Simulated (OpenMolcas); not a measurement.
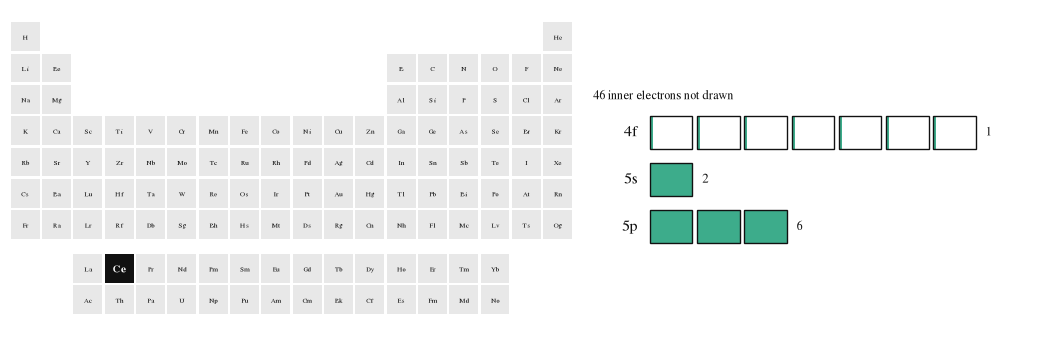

*Left, the place of cerium in the periodic table; right, the outer shells of the leading configuration of the lowest level: a box for each of the 2l + 1 orbitals, shaded by the share of the shell that is filled, with the electron count at the right.*

Ce³⁺: multiconfigurational calculation

System: Ce³⁺, among 6 point charges of −0.25 e at 2.27 Å, trigonal antiprism (D3d), axial distortion 1.03, whose field is part of the energies.
Method: state-averaged CASSCF, active space 1 electron in the shell 4f, basis ANO-RCC-VDZP, DKH2 scalar Hamiltonian, spin-orbit coupling by RASSI with atomic mean-field integrals (OpenMolcas).

## Input file
```
&GATEWAY
Coord
1

Ce 0.0 0.0 0.0
Basis=ANO-RCC-VDZP
Group=XYZ
NoMove
AngMom=0.0 0.0 0.0
AMFI
XField
3 Angstrom 0
0.000000 1.890242 1.256935 -0.250000
1.636997 -0.945121 1.256935 -0.250000
1.636997 0.945121 -1.256935 -0.250000
&SEWARD
&RASSCF
FileOrb=start.orb
Symmetry=2
Spin=2
nActEl=1 0 0
Inactive=15 12
Ras2=0 7
CIRoot=7 7 1
SDav=7
CIMx=300
Iter=120 100
PrWF=0.3
OrbListing=Nothing
MaxOrb=0
>>> COPY $Project.JobIph JOB001
&RASSI
NrOfJobIphs=1 7
1 2 3 4 5 6 7
IphNames
JOB001
EJob
SpinOrbit
DIPRint=1.0
SOCoupling=1000.0
Subsets=2
Property=9
'ANGMOM' 1 'ANGMOM' 2 'ANGMOM' 3 'MLTPL  1' 1 'MLTPL  1' 2 'MLTPL  1' 3
'AMFI' 1 'AMFI' 2 'AMFI' 3
SOProperty=3
'ANGMOM' 1 'ANGMOM' 2 'ANGMOM' 3
```

The file start.orb holds starting orbitals from an earlier step. A driver script formed the levels outside the program, from RASSI's spin-orbit matrix and the active-space energies, averaged over the components of each term or state.

Hardware: 1 thread of Intel Xeon (Sapphire Rapids), 192 GiB of memory available, shared host.

Command:
```bash
OMP_NUM_THREADS=1 MOLCAS_MEM=2252 MOLCAS_PROJECT=a pymolcas a.inp > a.log  # once for each step of the input, in one work folder
```

## Log (extracts)
```
--- SEWARD ---
Basis set label: CE.ANO-RCC...7S6P4D2F1G.

      Electronic valence basis set:
      ------------------
      Associated Effective Charge  58.000000 au
      Associated Actual Charge     58.000000 au
      Nuclear Model: Point charge

      Shell  nPrim  nBasis  Cartesian Spherical Contaminant
         s      25       7        X
         p      22       6        X
         d      15       4                 X
         f      11       2                 X
         g       4       1                 X
                  Relativistic Douglas-Kroll-Hess integrals:
                    - DKH order of Hamiltonian: 2
                    - DKH order of Properties : 0
                  Atomic mean-field integrals
--- RASSCF ---
Wave function specifications:
      -----------------------------

      Number of closed shell electrons          54
      Number of electrons in active shells       1
      Max number of holes in RAS1 space          0
      Max nr of electrons in RAS3 space          0
      Number of inactive orbitals               27
      Number of active orbitals                  7
      Number of secondary orbitals              34
      Spin quantum number                      0.5
      State symmetry                             2
Orbital specifications:
      -----------------------

      Symmetry species                           1   2
                                                ag  au
      Frozen orbitals                            0   0
      Inactive orbitals                         15  12
      Active orbitals                            0   7
      RAS1 orbitals                              0   0
      RAS2 orbitals                              0   7
      RAS3 orbitals                              0   0
      Secondary orbitals                        21  13
      Deleted orbitals                           0   0
      Number of basis functions                 36  32
      Number of CSFs                             7
      Number of root(s) required                 7
      Iter CI   SX   CI       RASSCF       Energy    max ROT     max BLB   max BLB  Level Ln srch  Step   QN
          iter iter root      energy       change     param      element    value   shift minimum  type update
 Nr of preliminary CI iterations:   1
      Total energies have been shifted. Add                -8000.00 au
        1   1    5    0  -853.07705153    0.00E+00  -6.83E-02   11  21 2  9.40E-02*  0.38   0.00    SX    NO
        2   1    5    0  -853.09700154   -2.00E-02* -1.01E-02   12  25 1  2.76E-02*  0.49   0.00    SX    NO
        3   1    5    0  -853.09806856   -1.07E-03*  2.26E-03   11  21 2  8.40E-03*  0.47   0.00    SX    NO
        4   1    5    0  -853.09815567   -8.71E-05*  7.08E-04   11  21 2  2.62E-03*  0.48   0.00    SX    NO
        5   1    4    0  -853.09816540   -9.73E-06*  3.44E-04   11  21 2  1.01E-03*  0.48   1.49    LS   YES
        6   1    4    0  -853.09816656   -1.17E-06* -1.77E-04   13  26 1 -4.69E-04*  0.48   1.00    QN   YES
        7   1    4    0  -853.09816687   -3.05E-07* -2.58E-05   10  14 2 -8.57E-05   0.48   0.96    QN   YES
        8   1    4    0  -853.09816689   -1.68E-08*  3.01E-05   10  14 2 -4.76E-05   0.48   1.87    QN   YES
        9   1    3    0  -853.09816689   -5.78E-09  -2.08E-06   12  25 2 -6.91E-06   0.48   1.04    QN   YES
      Convergence after  9 iterations
       10   1    3    0  -853.09816689   -8.73E-11  -2.08E-06   12  25 2 -2.31E-06   0.48   1.04    QN   YES
      Natural orbitals and occupation numbers for root  1
      sym 2:   1.000000  -0.000000   0.000000  -0.000000  -0.000000   0.000000   0.000000
      Natural orbitals and occupation numbers for root  2
      sym 2:   0.000000   0.000000   0.000000   0.000000   1.000000  -0.000000   0.000000
      Natural orbitals and occupation numbers for root  3
      sym 2:   0.000000  -0.000000   1.000000   0.000000  -0.000000  -0.000000  -0.000000
::    RASSCF root number  1 Total energy:  -8853.09895702
::    RASSCF root number  2 Total energy:  -8853.09847910
::    RASSCF root number  3 Total energy:  -8853.09847909
::    RASSCF root number  4 Total energy:  -8853.09818429
::    RASSCF root number  5 Total energy:  -8853.09773882
::    RASSCF root number  6 Total energy:  -8853.09773882
::    RASSCF root number  7 Total energy:  -8853.09759111
--- RASSI ---
SPIN-FREE ENERGIES:
  (Shifted by EMIN (a.u.) =      -8853.0989570221)

 SF State       Relative EMIN(au)   Rel lowest level(eV)    D:o, cm**(-1)      L_eff

     1             0.0000000000        0.0000000000              0.0000         3.0
     2             0.0004779269        0.0130050526            104.8928         3.0
     3             0.0004779278        0.0130050775            104.8930         3.0
     4             0.0007727284        0.0210270119            169.5943         3.0
     5             0.0012182026        0.0331489801            267.3646         3.0
     6             0.0012182039        0.0331490160            267.3648         3.0
     7             0.0013659146        0.0371684310            299.7836         3.0
     Dipole printing threshold changed to   1.00000000E+00
Eigenvalues of complex Hamiltonian:
   -----------------------------------
  (Shifted by EMIN (a.u.) =      -8853.0989570221)

 SO State       Relative EMIN(au)   Rel lowest level(eV)    D:o, cm**(-1)     J-value

     1            -0.0060077558        0.0000000000              0.0000         2.2
     2            -0.0060077558        0.0000000000              0.0000         2.2
     3            -0.0053670915        0.0174333636            140.6096         2.1
     4            -0.0053670915        0.0174333636            140.6096         2.1
     5            -0.0052429475        0.0208114936            167.8560         1.6
     6            -0.0052429475        0.0208114936            167.8560         1.6
     7             0.0049682401        0.2986720632           2408.9526         3.1
     8             0.0049682401        0.2986720632           2408.9526         3.1
     9             0.0054788654        0.3125668844           2521.0219         3.2
    10             0.0054788654        0.3125668844           2521.0219         3.2
    11             0.0056840803        0.3181510673           2566.0614         2.0
    12             0.0056840803        0.3181510673           2566.0614         2.0
    13             0.0060175130        0.3272242338           2639.2414         2.7
    14             0.0060175130        0.3272242338           2639.2414         2.7
Weights of the five most important spin-orbit-free states for each spin-orbit state.

 SO State  Total energy (au)           Spin-free states, spin, and weights
 -------------------------------------------------------------------------------------------------------
    1        -0.006008       1 0.5  0.4503    2 0.5  0.2218    3 0.5  0.2218    4 0.5  0.1024    7 0.5  0.0019
    2        -0.006008       1 0.5  0.4503    2 0.5  0.2218    3 0.5  0.2218    4 0.5  0.1024    7 0.5  0.0019
    3        -0.005367       5 0.5  0.3159    6 0.5  0.3159    3 0.5  0.1841    2 0.5  0.1841    4 0.5  0.0000
    4        -0.005367       5 0.5  0.3159    6 0.5  0.3159    3 0.5  0.1841    2 0.5  0.1841    4 0.5  0.0000
    5        -0.005243       7 0.5  0.4050    4 0.5  0.3354    6 0.5  0.0939    5 0.5  0.0939    2 0.5  0.0345
    6        -0.005243       7 0.5  0.4050    4 0.5  0.3354    6 0.5  0.0939    5 0.5  0.0939    2 0.5  0.0345
    7         0.004968       1 0.5  0.5423    2 0.5  0.1907    3 0.5  0.1907    4 0.5  0.0728    7 0.5  0.0023
    8         0.004968       1 0.5  0.5423    2 0.5  0.1907    3 0.5  0.1907    4 0.5  0.0728    7 0.5  0.0023
    9         0.005479       2 0.5  0.3159    3 0.5  0.3159    5 0.5  0.1841    6 0.5  0.1841    4 0.5  0.0000
   10         0.005479       2 0.5  0.3159    3 0.5  0.3159    5 0.5  0.1841    6 0.5  0.1841    4 0.5  0.0000
   11         0.005684       4 0.5  0.4803    7 0.5  0.1967    6 0.5  0.1070    5 0.5  0.1070    3 0.5  0.0522
   12         0.005684       4 0.5  0.4803    7 0.5  0.1967    6 0.5  0.1070    5 0.5  0.1070    3 0.5  0.0522
```

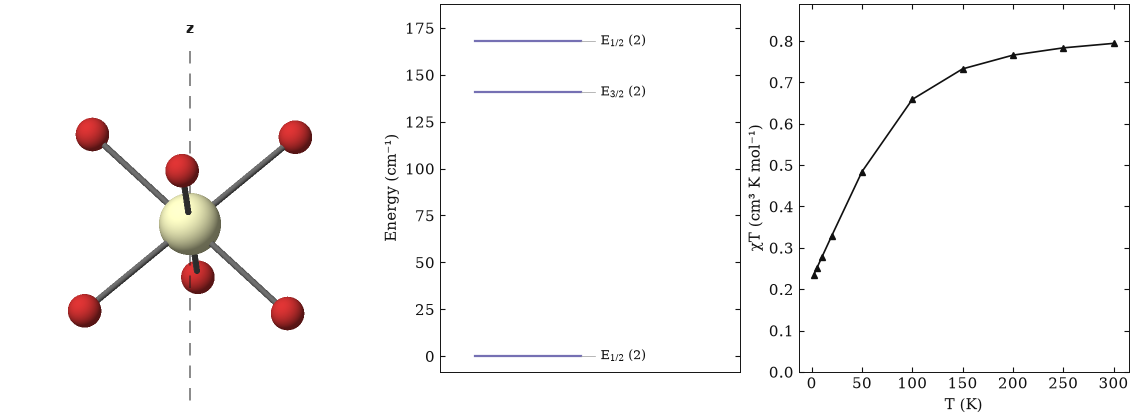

*Ce³⁺ (4f) among 6 point charges of −0.25 e at 2.27 Å, arranged as: trigonal antiprism (D3d), axial distortion 1.03, with its levels and susceptibility. Labels give the representation in O, Td, D4 or D3 as the site allows (double group for half-integer spin) where it could be assigned and, in brackets, the degeneracy; spin-free states, where drawn, share the zero of the spin-orbit levels. Powder susceptibility by Van Vleck's formula.*

The ground level is E₁/₂, a Kramers doublet, 100 % from states of spin multiplicity 2, effective J = 2.50, with |mJ| = 1/2 the largest share (74 %). Its principal g values are 0.45, 1.87 and 1.87, easy-plane. The next level lies at 141 cm⁻¹ (E₃/₂). The lowest J multiplet spreads over 168 cm⁻¹. χT is 0.235 cm³ K mol⁻¹ at 2 K and 0.794 at 300 K, an effective moment of 2.52 μB.

## Key numbers

```tsv
quantity	value
outcome	converged
energy of the lowest spin-free term	−8853.09896 hartree
energy of the lowest spin-orbit level	−8853.10496 hartree
largest spread among components of a term	0.0 cm⁻¹
wall time	2 s
```

## Remarks

To bear in mind: point charges have no covalency.
